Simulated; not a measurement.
# The substitutional impurity P_C in SiC (P6_3mc) at charge +1, part 2 of 2

Wanted: the geometry of P_C at charge +1 in SiC (P6_3mc), and the states that it brings. We take a cell of 108 host atoms with 1 C taken out and 1 P put in.

Plane-wave PAW DFT, r2SCAN; relaxation and single points of a defect supercell at fixed charge in a uniform background.

So far: Set-up; Relaxing the atoms, r2SCAN.

## 3. Single point on the relaxed structure

Level of this step: plane-wave PAW DFT, r2SCAN; single point of a charged defect supercell on the structure relaxed with r2SCAN; PAW set soft_1.

The relaxed structure is kept and the sampling changed to a 2×2×2 shifted mesh. This run also reports how far each state near the gap is spread.

The sampling is now a 2×2×2 shifted mesh.

Input file qp1.point/input.yaml:

```yaml
crystal:
  checkpoint: "../qp1.relax.run"
  host: checkpoint
total_charge: 1
basis:
  ecutwfc: 500
  xc_grid: 2
hamiltonian:
  xc: r2scan
  pseudopotentials: { kind: paw, paw: { folder: soft_1 } }
kpoints:
  mp_grid: { grid: [2, 2, 2], shift: [0.5, 0.5, 0.5] }
scf:
  occupations: { method: fermi_dirac, width: 0.01 }
  max_iter: 100
output:
  forces: true
  eigenvalues: true
  charged_corrections:
    epsilon: [7.09, 7.09, 7.35]
    static_epsilon: [10.43, 10.43, 10.95]
    defect_position: [0.555556, 0.444444, 0.541528]
  eigenstates: { localisation: true }
  populations: true
  band_densities: [{ bands: [v1, v1] }, { bands: [c1, c1] }]
  write_density: true
  write_potential: true
  volumetric_format: npy
checkpoint:
  read: "../qp1.relax.run"
  write: "../qp1.point.run"
  compress: false
  write_wavefunctions: false
  write_every: 100000
```

Started as:

```
$ dft run input.yaml --threads 4 --pin off --max-ram 15073MiB --backend cpu --events-out ev --progress --plain --runs-dir out
```

Numbers of over 12 decimals in the logs are rounded to 6 here.

Log:

```text
[...]
crystal.checkpoint: the structure is that of <dir>, a `relax` run, at its step 7: its result, under r2scan at a charge of 1 e; 108 atoms read, 0 with a starting moment; crystal.structure_sha256 for this input is
[...]
Crystal: 108 atoms, lattice volume = 1116.095 Å³
Basis set: ecut = 500 eV, 28399 PW (Γ), exchange–correlation on 144×144×240 points (8 copies of the dense FFT grid, shifted against one another)
Bands: 324, of which v1, the nominal top of the filled ones, is band 216 counted from 1 (215 counted from 0)
Symmetry: 1 space group operations
[...]
k-points: 4 of 8 (time reversal used)
[...]
SCF iter   6: F=-48648.279738 eV  HF=-48648.279738 eV  |F-HF|=1.15e-8  |Δ(HF+E_count)|=   5.38e-8  Δρ=1.73e-6  dr2=3.72e-8  dr2_τ=3.72e-9  ethr=2.31e-11  ⟨swp⟩=15.2  Hψ=10316  notcnv=0
SCF 1 converged in 6 iterations: F = -48648.279738 eV  dr2 = 3.72e-8
[...]
SCF converged after 6 iterations
Free energy (F): -48648.279738 eV
[...]
Internal energy: -48648.279738 eV  (E = F + TS)
E sigma→0 (E₀):  -48648.279738 eV
Fermi energy:    10.740391 eV
[...]
--- Forces (eV/Å), atoms counted from 1 ---
  atom   1  Si     0.04070995    -0.02681280     0.03269616
  atom   2  Si    -0.04684657     0.01526959     0.03451593
  [... 8 atoms left out ...]
  atom  11  C     -0.08309711     0.01101448    -0.05414472
  [... 11 atoms left out ...]
  atom  23  C     -0.03231639     0.02942201    -0.03486832
  [... 23 atoms left out ...]
  atom  47  C     -0.00486858     0.04683602    -0.02893321
  [... 3 atoms left out ...]
  atom  51  Si     0.05553751    -0.03390635     0.02279195
  [... 1 atom left out ...]
  atom  53  Si     0.04780708     0.00764341     0.02812049
  [... 5 atoms left out ...]
  atom  59  P      0.00730311    -0.00530998     0.02129418
  [... 11 atoms left out ...]
  atom  71  C     -0.04307868     0.00798333    -0.04042133
  [... 17 atoms left out ...]
  atom  89  Si     0.04302280    -0.02019761     0.05222093
  [... 5 atoms left out ...]
  atom  95  C     -0.04842642    -0.02545055    -0.03209359
  [... 5 atoms left out ...]
  atom 101  Si     0.01680102    -0.04420615     0.02623098
  [... 7 atoms left out ...]
  max |Σ_I F_I| component: 4.37e-2 eV/Å
[...]
F Makov-Payne    = n/a  (the rows are of the electrons' constant alone; dft place-levels tells what screens the charge)
[...]
--- Band table (eV) ---
[...]
[... further k-points left out ...]
--- Löwdin populations: 108 sites ---
  site symbol       q [e]
     0     Si      2.9253
     1     Si      2.9247
  [... 8 atoms left out ...]
    10      C      4.9698
  [... 11 atoms left out ...]
    22      C      4.9693
  [... 23 atoms left out ...]
    46      C      4.9690
  [... 3 atoms left out ...]
    50     Si      3.0666
  [... 1 atom left out ...]
    52     Si      3.0702
  [... 5 atoms left out ...]
    58      P      5.0532
  [... 11 atoms left out ...]
    70      C      4.9692
  [... 17 atoms left out ...]
    88     Si      3.0724
  [... 5 atoms left out ...]
    94      C      4.9689
  [... 5 atoms left out ...]
   100     Si      3.0703
  [... 7 atoms left out ...]
  spilling = 0.010271 (of n_electrons = 432.000000)
--- Band densities, each state counted as filled ---
  window                                       electrons  max residual (eV)  cut levels
  bands: [v1, v1]                               2.000000             3.2e-9           0
  bands: [c1, c1]                               2.000000             2.3e-4           0
```

Elapsed: 74 s, on 4 threads of Intel Xeon 6975P-C (Granite Rapids), shared host; peak memory 8.1 GiB.

Under r2SCAN at a 2×2×2 shifted mesh the largest force component on this structure is 0.10 eV/Å, so it isn't at rest in these settings.

States next to the filling edge at the first k-point, on the run's own zero (eigenstates.tsv). The participation number counts the atoms that a state is spread over, of 108; bands count from 0.

| spin | band | energy (eV) | occupation | participation | largest share on | share |
| --- | --- | --- | --- | --- | --- | --- |
| both | 210 | 8.777 | 2.00 | 70.9 | C84 | 0.03 |
| both | 211 | 8.902 | 2.00 | 72.2 | C92 | 0.02 |
| both | 212 | 9.018 | 2.00 | 74.1 | C79 | 0.03 |
| both | 213 | 9.039 | 2.00 | 72.5 | C48 | 0.03 |
| both | 214 | 9.117 | 2.00 | 80.3 | C24 | 0.02 |
| both | 215 | 9.251 | 2.00 | 79.9 | C72 | 0.02 |
| both | 216 | 12.196 | 0.00 | 71.2 | Si51 | 0.04 |
| both | 217 | 12.312 | 0.00 | 90.4 | P59 | 0.02 |
| both | 218 | 12.579 | 0.00 | 81.5 | Si64 | 0.02 |
| both | 219 | 12.631 | 0.00 | 86.1 | Si52 | 0.02 |
| both | 220 | 12.813 | 0.00 | 92.1 | P59 | 0.03 |

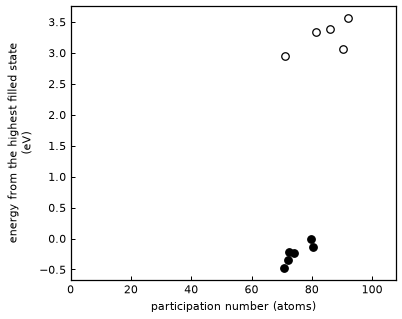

States next to the filling edge at the first k-point: energy against spread. Filled marks are occupied, open marks empty.

Under r2SCAN at the first k-point of a 2×2×2 shifted mesh, the highest filled state is spread over 80 of 108 atoms, and the lowest empty one, 2.95 eV above it, is spread over 71 of 108 atoms.

Löwdin populations of the atoms near the centre, and their excess over far atoms of the same element, which can also hold differences between inequivalent host sites (the log counts sites from 0):

| atom | distance from the centre (Å) | electrons | excess |
| --- | --- | --- | --- |
| P59 | 0.02 | 5.053 | - |
| Si89 | 2.12 | 3.072 | 0.138 |
| Si53 | 2.13 | 3.070 | 0.136 |
| Si101 | 2.13 | 3.070 | 0.136 |
| Si51 | 2.16 | 3.067 | 0.133 |
| C11 | 3.11 | 4.970 | -0.005 |
| C47 | 3.11 | 4.969 | -0.006 |
| C23 | 3.11 | 4.969 | -0.006 |

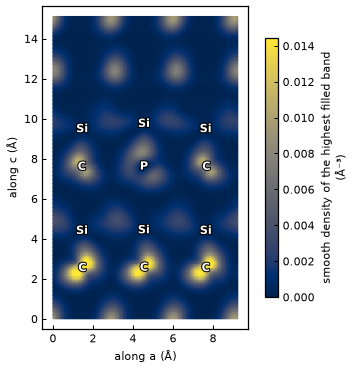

Smooth density of the highest filled band in the ac plane at fractional y = 0.444, through the centre, with atoms of Si and C and P within 0.45 Å of it.

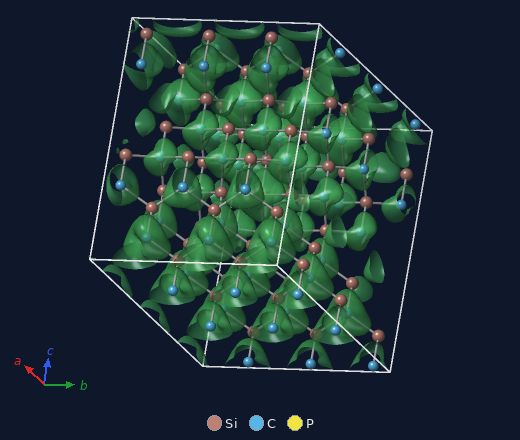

Surface of smooth density of the highest filled band = 0.0028 Å⁻³, which holds about 70 % of the integral of its size. Bonds to atoms that aren't drawn are left out.

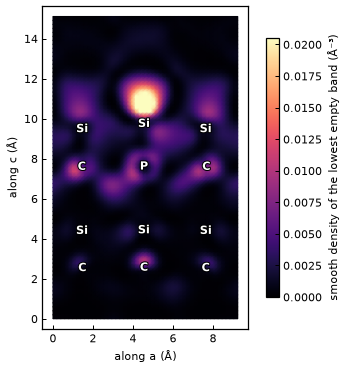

Smooth density of the lowest empty band in the ac plane at fractional y = 0.444, through the centre, with atoms of Si and C and P within 0.45 Å of it.

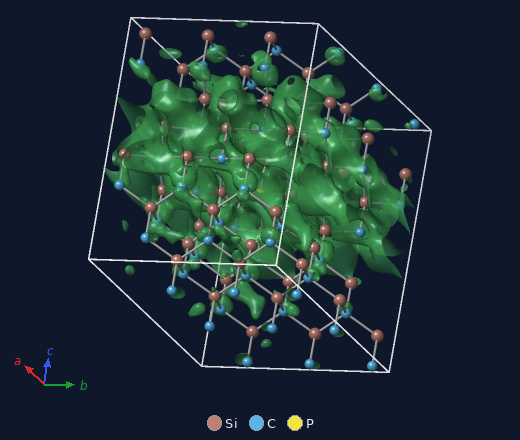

Surface of smooth density of the lowest empty band = 0.0021 Å⁻³, which holds about 70 % of the integral of its size. Bonds to atoms that aren't drawn are left out.

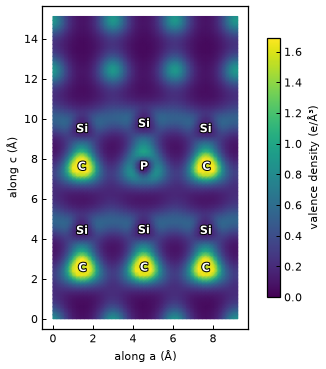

Valence density in the ac plane at fractional y = 0.444, through the centre, with atoms of Si and C and P within 0.45 Å of it. It is the smooth field of the valence electrons, not physical close to the nuclei.

From the caveats of place-levels on the r2SCAN run of this state at a 2×2×2 shifted mesh, each cut to its opening words:

- charge +1: how wide its charge is, is not read beside other atoms or cores, and a band state would take no correction

## 4. What came out

```
charge                                                                 : +1
total moment                                                           : none, the run has no spin polarisation
energy gained in the first finished relaxation of this state as set up : 8.95 eV, from the randomly displaced start
largest displacement from the ideal sites                              : 0.27 Å
neighbours of P59                                                      : Si 2.13, Si 2.14, Si 2.14, Si 2.14, C 3.11, C 3.11, C 3.11, C 3.11, C 3.11, C 3.11, C 3.12, C 3.13, C 3.13, C 3.15 Å
move of P59 off its site                                               : 0.02 Å
highest filled state at the first k-point                              : spread over 80 of 108 atoms
lowest empty state at the first k-point                                : 2.95 eV above it, spread over 71 of 108 atoms
```

**Reading.** At charge +1 the cell relaxes by 8.95 eV from its start (a figure that depends in part on that start) in its first finished relaxation; after the last one (r2SCAN) atoms stand up to 0.27 Å from the ideal sites; at the first k-point the highest filled state is spread over 80 of 108 atoms and the lowest empty one lies 2.95 eV above it. place-levels (r2SCAN) holds charge +1 at 0 μB, and puts (+1/0) at 2.42 eV above the valence top, with a gap of 2.37 eV. The energy fell by 8.954 eV from the randomly displaced start; against the sites as typed, Si51 ends farthest off, by 0.27 Å, once the mean shift is taken out. Against a neutral run at the same places, place-levels reads the difference in charge as wide (3.27 Å where it is widest against the cell, wide from 1.39 Å); the carrier so read can be that of either run. Limits: r2SCAN makes the gap too small and tends to spread out bound carriers; force components of up to 0.10 eV/Å remain in a run at the final settings.

[Logs are printed without paths, hosts, clocks, repeated set-up lines and the standing remarks that a program may print on its own settings, such as how far it seeks lower states.]

[Hosts, paths, dates, database ids (printed as entryN), source tags and the programs' standing remarks are cut or masked in the printed files.]

[A defect's name tells the site on which it was built; relaxed atoms can leave that site.]

[For some hosts the program warned that the k-mesh of the response run may be too coarse for force constants and the static dielectric constant; such warnings are not shown here.]
